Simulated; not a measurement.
# AlN: a normal mode against strain, part 2 of 2

How does the energy of AlN (F-43m, No. 216; 4 atoms in the cell) change over two coordinates at once? A grid of runs gives the map.

DFT PBE, scalar-relativistic, plane waves, PAW. Earlier steps stand in the parts before.

**8. Grid point (−0.028 Å, −2.50 %)**

Input file input.yaml:

```yaml
crystal:
  lattice:
    - [0.0, -2.1465290356, -2.1465290356]
    - [-2.1465290356, 0.0, -2.1465290356]
    - [2.1465290356, 2.1465290356, -4.2930580711]
  atoms:
    - { symbol: Al, position: [0.0018094905, 0.0018094905, -0.0054284716] }
    - { symbol: Al, position: [0.4981905095, 0.4981905095, 0.5054284716] }
    - { symbol: "N", position: [0.3749419626, 0.3749419626, 0.8751741121] }
    - { symbol: "N", position: [0.8750580374, 0.8750580374, 0.3748258879] }
basis:
  ecutwfc: 520.0
kpoints:
  mp_grid: { grid: [6, 6, 6] }
hamiltonian:
  xc: pbe
scf:
  occupations: { method: gaussian, width: 0.05 }
output:
  forces: true
  stress: true
  eigenvalues: true
```

Run with:

```console
$ dft run input.yaml --threads 1 --pin off --max-ram 2048MiB --backend cpu --events-out ev --progress --plain --runs-dir out
```

What it wrote:

```text
Warning: RAYON_NUM_THREADS=1 ignored (pool sized by the plan → 1); use --threads N
Engine: dft, aarch64-unknown-linux-gnu
Pseudopotentials: kind: paw
Pseudopotential: Al, paw, valence charge 3, recommended cutoff 420 eV (normal), Al.paw
Pseudopotential: N, paw, valence charge 5, recommended cutoff 420 eV (normal), N.paw
Functional definition: PBE
  parameter kappa = 0.804
  parameter beta = 0.06672455060314922
  exchange = pbe_x(kappa = kappa, mu = beta*pi^2/3)
  correlation = pbe_c(beta = beta)
Crystal: 4 atoms, lattice volume = 39.561 Å³
Basis set: ecut = 520 eV, 1075 PW (Γ), exchange–correlation on 48×48×80 points (8 copies of the dense FFT grid, shifted against one another)
Bands: 12, of which v1, the nominal top of the filled ones, is band 8 counted from 1 (7 counted from 0)
Symmetry: 6 space group operations
Space group: R3m (ITA 160), of the structure as read, at distance tolerance 3.4e-5 Å
k-points: 32 of 216 (time reversal used)
Non-local potential: Al, projectors of the file, l = 0: 2, l = 1: 2, l = 2: 1
Non-local potential: N, projectors of the file, l = 0: 2, l = 1: 2, l = 2: 1
PAW form: soft (Blöchl's): semilocal exchange-correlation on the pseudo side does not see the compensation charge
PAW one-centre angular grid: Al, 110 points (default); XC on 64 Gauss nodes
PAW one-centre angular grid: N, 110 points (default); XC on 64 Gauss nodes
Initial density: superposition of atomic densities (neutral atoms: chi_scale 0, normalization atom), corrected by the library's trained network
Initial wavefunctions: pseudopotential atomic-orbital guess
Functional: x = pbe(κ = 0.804, μ = 0.2195149727645171), c = pbe(β = 0.06672455060314922)
SCF iter   1: F=—  HF=-1848.247470 eV  |F-HF|=—  |Δ(HF+E_count)|=         —  Δρ=1.06e-3  dr2=9.56e-5  ethr=1.77e-3  ⟨swp⟩=5.8  Hψ=2530  notcnv=0
preconditioner: auto → none  [insulator: Δε(μ)=3.241 eV  Ē_g=13.622 eV  σ=0.050 eV  W_gap=1.00  n_scr=2 (ndim 8)  ℏωp=23.6 eV  f_vac=0.000  D(μ)=0.00/eV (n_scr^D=0)  ε∞_Penn≈4.0]
SCF iter   2: F=—  HF=-1848.247752 eV  |F-HF|=—  |Δ(HF+E_count)|=   2.82e-4  Δρ=4.75e-4  dr2=1.87e-5  ethr=5.97e-7  ⟨swp⟩=2.3  Hψ=895  notcnv=0
SCF iter   3: F=—  HF=-1848.247804 eV  |F-HF|=—  |Δ(HF+E_count)|=   5.19e-5  Δρ=9.50e-5  dr2=2.04e-6  ethr=1.17e-7  ⟨swp⟩=2.5  Hψ=643  notcnv=0
iter 4 did not close the SCF: its close was put off for the readings that it lacked (scf_convergence_deferred on its scf_iter line)
SCF iter   4: F=-1848.247805 eV  HF=-1848.247805 eV  |F-HF|=1.47e-8  |Δ(HF+E_count)|=   1.15e-6  Δρ=1.62e-5  dr2=9.87e-8  ethr=1.27e-8  ⟨swp⟩=2.1  Hψ=568  notcnv=0
iter 5 did not close the SCF: its close was put off for the readings that it lacked (scf_convergence_deferred on its scf_iter line)
SCF iter   5: F=-1848.247805 eV  HF=-1848.247805 eV  |F-HF|=1.15e-8  |Δ(HF+E_count)|=   1.69e-8  Δρ=6.54e-6  dr2=5.85e-9  ethr=6.17e-10  ⟨swp⟩=2.0  Hψ=553  notcnv=0
SCF iter   6: F=-1848.247805 eV  HF=-1848.247805 eV  |F-HF|=3.53e-10  |Δ(HF+E_count)|=   1.25e-8  Δρ=1.14e-6  dr2=1.99e-10  ethr=3.65e-11  ⟨swp⟩=1.7  Hψ=1273  notcnv=0
SCF 1 converged in 6 iterations: F = -1848.247805 eV  dr2 = 1.99e-10
SCF converged after 6 iterations
Free energy (F): -1848.247805 eV
Harris-Foulkes:  -1848.247805 eV  (|F-HF|=3.53e-10)
Internal energy: -1848.247805 eV  (E = F + TS)
E sigma→0 (E₀):  -1848.247805 eV
Fermi energy:    9.248164 eV
--- Per-component energies (eV) ---
  E_band       = 38.122586
  E_kinetic    = 323.586438
  E_local      = -436.165983  (includes V_loc(G=0)·N_el)
  E_nonlocal   = 112.313848
  E_hartree    = 151.731596
  E_xc         = -205.011078
  E_vxc        = -217.641762  (∫ρ·V_xc dr)
  E_paw        = -1191.222364  (= ΣΔE_a)
  E_vpaw       = -47.433038  (= ΣTr[D̂ρ^β])
  E_aug_tail   = 0.000019  (compensation charges beyond the density's cutoff)
  E_ewald      = -603.480281
  E_smearing   = -0.000000  (= −TS)
  E_closure    = 0.000000  (closes the sum)
  Σ components = -1848.247805   (vs F -1848.247805, Δ=0.00e0)
--- Forces (eV/Å), atoms counted from 1 ---
  atom   1  Al     0.55014342     0.55014342    -0.55014342
  atom   2  Al    -0.58988118    -0.58988118     0.58988118
  atom   3  N      0.04470645     0.04470645    -0.04470645
  atom   4  N     -0.00496463    -0.00496463     0.00496463
  max |Σ_I F_I| component: 4.06e-6 eV/Å
--- Stress (GPa, compression-positive) ---
       17.116092       0.032580      -0.032580
        0.032580      17.116092      -0.032580
       -0.032580      -0.032580      17.116092
  P = ⅓ Tr σ = 17.1161 GPa (171.161 kbar)
--- Band table (eV; the first three rows and the last of 32) ---
  k-point 0: bands = ["-7.7696", "-5.5247", "1.4584", "6.9401", "6.9401", "7.5292", "7.6273", "7.6273", "12.1594", "15.3986", "17.7428", "18.9829"]
  k-point 1: bands = ["-7.6647", "-5.7364", "1.8408", "6.9408", "6.9584", "6.9584", "7.6012", "7.6012", "12.6343", "15.3024", "17.9123", "19.1430"]
  k-point 2: bands = ["-7.3679", "-6.2280", "2.8387", "5.6542", "7.0002", "7.0002", "7.5440", "7.5440", "13.5621", "15.0065", "18.3572", "19.5963"]
  k-point 31: bands = ["-5.2320", "-4.7908", "2.7887", "2.9323", "3.9962", "4.2625", "6.0890", "6.2315", "13.8178", "14.0407", "17.9095", "18.2480"]
```

It took 3.2 s on 1 thread of Arm Neoverse V1, shared host; peak memory 0.29 GiB.

Energy on the map's scale: 182 meV.

**9. Grid point (−0.028 Å, −1.67 %)**

input.yaml, as its differences from that of step 8:

```diff
@@ -2,5 +2,5 @@
   lattice:
-    - [0.0, -2.1465290356, -2.1465290356]
-    - [-2.1465290356, 0.0, -2.1465290356]
-    - [2.1465290356, 2.1465290356, -4.2930580711]
+    - [0.0, -2.164802052, -2.164802052]
+    - [-2.164802052, 0.0, -2.164802052]
+    - [2.164802052, 2.164802052, -4.3296041039]
   atoms:
```

Run with:

```console
$ dft run input.yaml --threads 1 --pin off --max-ram 2048MiB --backend cpu --events-out ev --progress --plain --runs-dir out
```

What it wrote:

```text
[... 32 lines left out ...]
SCF 1 converged in 6 iterations: F = -1848.336445 eV  dr2 = 1.34e-10
SCF converged after 6 iterations
Free energy (F): -1848.336445 eV
Harris-Foulkes:  -1848.336445 eV  (|F-HF|=1.68e-10)
Internal energy: -1848.336445 eV  (E = F + TS)
E sigma→0 (E₀):  -1848.336445 eV
Fermi energy:    8.966254 eV
--- Per-component energies (eV) ---
  E_band       = 34.472071
  E_kinetic    = 321.240004
  E_local      = -440.846968  (includes V_loc(G=0)·N_el)
  E_nonlocal   = 111.781537
  E_hartree    = 153.064216
  E_xc         = -204.343072
  E_vxc        = -216.780890  (∫ρ·V_xc dr)
  E_paw        = -1190.845857  (= ΣΔE_a)
  E_vpaw       = -47.049909  (= ΣTr[D̂ρ^β])
  E_aug_tail   = 0.000020  (compensation charges beyond the density's cutoff)
  E_ewald      = -598.386325
  E_smearing   = -0.000000  (= −TS)
  E_closure    = -0.000000  (closes the sum)
  Σ components = -1848.336445   (vs F -1848.336445, Δ=0.00e0)
--- Forces (eV/Å), atoms counted from 1 ---
  atom   1  Al     0.52796546     0.52796546    -0.52796546
  atom   2  Al    -0.56571461    -0.56571461     0.56571461
  atom   3  N      0.03211174     0.03211174    -0.03211174
  atom   4  N      0.00564074     0.00564074    -0.00564074
  max |Σ_I F_I| component: 3.33e-6 eV/Å
--- Stress (GPa, compression-positive) ---
       10.880768       0.029457      -0.029457
        0.029457      10.880768      -0.029457
       -0.029457      -0.029457      10.880768
  P = ⅓ Tr σ = 10.8808 GPa (108.808 kbar)
--- Band table (eV; the first three rows and the last of 32) ---
  k-point 0: bands = ["-7.8944", "-5.7264", "1.2923", "6.6686", "6.6686", "7.2541", "7.3510", "7.3510", "11.6553", "14.8882", "17.2912", "18.5457"]
  k-point 1: bands = ["-7.7927", "-5.9283", "1.6625", "6.6655", "6.6869", "6.6869", "7.3249", "7.3249", "12.1355", "14.7964", "17.4493", "18.7014"]
  k-point 2: bands = ["-7.5056", "-6.3990", "2.6327", "5.3923", "6.7285", "6.7285", "7.2678", "7.2678", "13.0663", "14.5065", "17.8695", "19.1400"]
  k-point 31: bands = ["-5.4525", "-5.0136", "2.5871", "2.7380", "3.7749", "4.0455", "5.8333", "5.9759", "13.4750", "13.6972", "17.4272", "17.7519"]
```

It took 2.1 s on 1 thread of Arm Neoverse V1, shared host; peak memory 0.3 GiB.

Energy on the map's scale: 93 meV.

**10. Grid point (−0.028 Å, 1.67 %)**

input.yaml, as its differences from that of step 9:

```diff
@@ -2,5 +2,5 @@
   lattice:
-    - [0.0, -2.164802052, -2.164802052]
-    - [-2.164802052, 0.0, -2.164802052]
-    - [2.164802052, 2.164802052, -4.3296041039]
+    - [0.0, -2.2383344312, -2.2383344312]
+    - [-2.2383344312, 0.0, -2.2383344312]
+    - [2.2383344312, 2.2383344312, -4.4766688625]
   atoms:
```

Run with:

```console
$ dft run input.yaml --threads 1 --pin off --max-ram 2048MiB --backend cpu --events-out ev --progress --plain --runs-dir out
```

What it wrote:

```text
[... 32 lines left out ...]
SCF 1 converged in 6 iterations: F = -1848.345814 eV  dr2 = 1.08e-10
SCF converged after 6 iterations
Free energy (F): -1848.345814 eV
Harris-Foulkes:  -1848.345814 eV  (|F-HF|=1.46e-10)
Internal energy: -1848.345814 eV  (E = F + TS)
E sigma→0 (E₀):  -1848.345814 eV
Fermi energy:    7.907147 eV
--- Per-component energies (eV) ---
  E_band       = 20.881853
  E_kinetic    = 312.503235
  E_local      = -459.201311  (includes V_loc(G=0)·N_el)
  E_nonlocal   = 109.986382
  E_hartree    = 158.359977
  E_xc         = -201.783785
  E_vxc        = -213.469770  (∫ρ·V_xc dr)
  E_paw        = -1189.481820  (= ΣΔE_a)
  E_vpaw       = -45.656491  (= ΣTr[D̂ρ^β])
  E_aug_tail   = 0.000017  (compensation charges beyond the density's cutoff)
  E_ewald      = -578.728508
  E_smearing   = -0.000000  (= −TS)
  E_closure    = -0.000000  (closes the sum)
  Σ components = -1848.345814   (vs F -1848.345814, Δ=0.00e0)
--- Forces (eV/Å), atoms counted from 1 ---
  atom   1  Al     0.44730890     0.44730890    -0.44730890
  atom   2  Al    -0.47799624    -0.47799624     0.47799624
  atom   3  N     -0.01075472    -0.01075472     0.01075472
  atom   4  N      0.04144362     0.04144362    -0.04144362
  max |Σ_I F_I| component: 1.56e-6 eV/Å
--- Stress (GPa, compression-positive) ---
       -8.585970       0.019399      -0.019399
        0.019399      -8.585970      -0.019399
       -0.019399      -0.019399      -8.585970
  P = ⅓ Tr σ = -8.5860 GPa (-85.860 kbar)
--- Band table (eV; the first three rows and the last of 32) ---
  k-point 0: bands = ["-8.3582", "-6.4752", "0.6754", "5.6567", "5.6567", "6.2256", "6.3178", "6.3178", "9.7609", "12.9575", "15.5834", "16.8901"]
  k-point 1: bands = ["-8.2686", "-6.6420", "1.0006", "5.6316", "5.6746", "5.6746", "6.2921", "6.2921", "10.2656", "12.8808", "15.7004", "17.0276"]
  k-point 2: bands = ["-8.0184", "-7.0363", "1.8667", "4.4096", "5.7156", "5.7156", "6.2357", "6.2357", "11.2040", "12.6150", "16.0286", "17.2048"]
  k-point 31: bands = ["-6.2697", "-5.8422", "1.8268", "2.0086", "2.9583", "3.2472", "4.8838", "5.0260", "12.1815", "12.4001", "15.5653", "15.8345"]
```

It took 2.6 s on 1 thread of Arm Neoverse V1, shared host; peak memory 0.3 GiB.

On the map this point reads 84 meV.

**11. All points together**

42 points were computed, 35 more follow by symmetry. Energies in meV, from the relaxed high-symmetry cell:

```csv
"equal normal strain along x, y and z (%) ↓, amplitude of mode 6 (564 cm⁻¹), largest displacement in the unstrained cell (Å) →",−0.069,−0.055,−0.041,−0.028,−0.014,0.000,0.014,0.028,0.041,0.055,0.069
2.50,271,222,184,156,140,134,140,156,184,222,271
1.67,202,152,112,84,67,61,67,84,112,152,202
0.83,161,109,68,39,21,16,21,39,68,109,161
0.00,150,96,54,24,6,0,6,24,54,96,150
−0.83,172,116,72,41,23,16,23,41,72,116,172
−1.67,228,170,125,93,74,68,74,93,125,170,228
−2.50,321,262,215,182,162,155,162,182,215,262,321
```

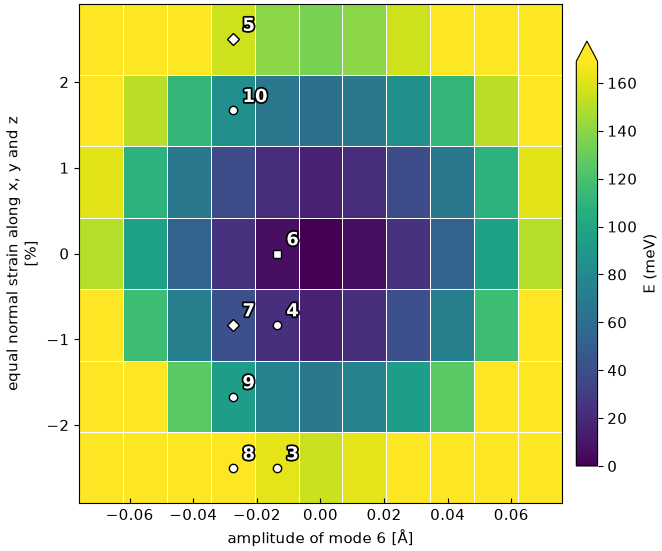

The map; numbers mark the steps of this session that print a point's run. The picture shows one coloured cell a grid point, one colour for all values above the top of the scale.

The band gap on the k-mesh (eV) at each point:

```
equal normal strain along x, y and z (%) ↓, amplitude of mode 6 (564 cm⁻¹), largest displacement in the unstrained cell (Å) →  −0.069  −0.055  −0.041  −0.028  −0.014  0.000  0.014  0.028  0.041  0.055  0.069
                                                                                                                         2.50    2.84    2.96    3.07    3.17    3.24   3.27   3.24   3.17   3.07   2.96   2.84
                                                                                                                         1.67    2.85    2.97    3.08    3.18    3.25   3.28   3.25   3.18   3.08   2.97   2.85
                                                                                                                         0.83    2.86    2.98    3.09    3.19    3.27   3.30   3.27   3.19   3.09   2.98   2.86
                                                                                                                         0.00    2.87    2.99    3.11    3.21    3.28   3.31   3.28   3.21   3.11   2.99   2.87
                                                                                                                        −0.83    2.88    3.00    3.12    3.22    3.29   3.33   3.29   3.22   3.12   3.00   2.88
                                                                                                                        −1.67    2.89    3.01    3.13    3.23    3.31   3.34   3.31   3.23   3.13   3.01   2.89
                                                                                                                        −2.50    2.90    3.02    3.14    3.24    3.32   3.35   3.32   3.24   3.14   3.02   2.90
```

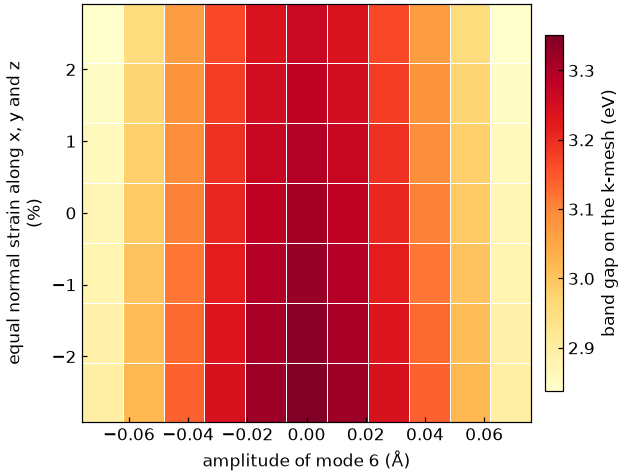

The band gap on the k-mesh over the grid. The picture shows one coloured cell a grid point.

**12. Results**

The summary covers parts 1 to 2.

```
                   quantity                                                                               value
               lowest point                                                            (0.000 Å, 0.00 %), 0 meV
     highest computed point                                       (−0.069 Å, −2.50 %), 321 meV above the lowest
band gap on the k-mesh (eV)  2.84 at (−0.069 Å, 2.50 %) to 3.35 at (0.000 Å, −2.50 %); 3.31 at the lowest point
        time for all points                                                    1.7 min on 1 thread, shared host
```

What this shows: The lowest computed point is at (0.000 Å, 0.00 %), which is the relaxed high-symmetry cell itself. The highest computed point, (−0.069 Å, −2.50 %), lies 321 meV above the lowest. The cutoff or the k-mesh is coarse on purpose, so the map is rough. The settings are coarse, so take the values as rough.

The gaps are Kohn-Sham values of a semilocal functional, not quasiparticle or optical gaps. Such gaps usually fall short of the measured ones.
